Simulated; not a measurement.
# Neighbours in MgPd, shell by shell

MgPd in the cubic space group Pm3̄m; a = 3.153 Å. Cell and atoms were relaxed with r²SCAN.

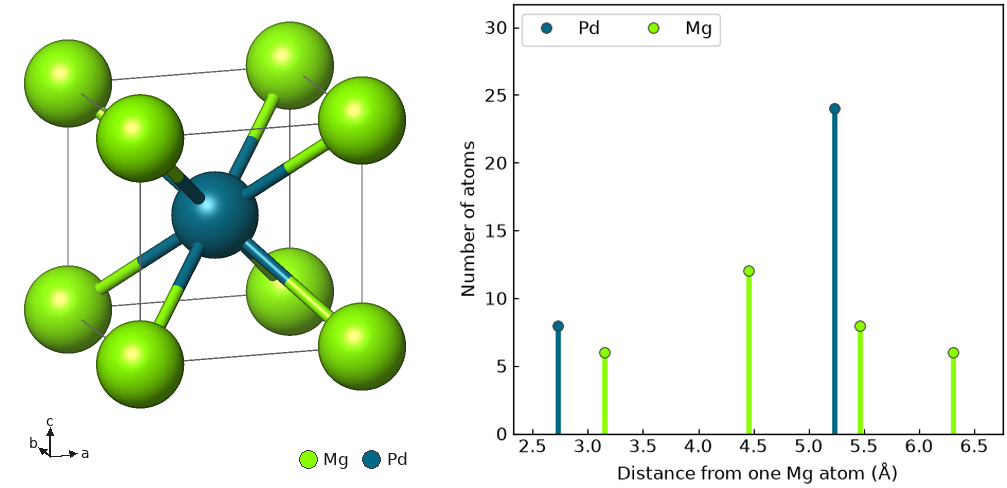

Counting outward from one Mg, the atoms come in shells: 8 Pd at 2.73 Å, 6 Mg at 3.15 Å, 12 Mg at 4.46 Å and 24 Pd at 5.23 Å. A pair distribution function has its peaks at these distances, each broadened by the atoms' motion. The nearest other Mg atoms lie 3.15 Å away, 1.15 times as far as the first shell.

```
distance (Å)  element  atoms
       2.731       Pd      8
       3.153       Mg      6
       4.459       Mg     12
       5.229       Pd     24
       5.462       Mg      8
       6.307       Mg      6
```

Whether MgPd takes this structure at room conditions isn't tested here.

Measured cost: 12 s on 1 thread of Arm Neoverse V2, shared host (cell relaxation, r2SCAN, MgPd, 2 atoms, k-mesh 12×12×12, cutoff 500 eV).
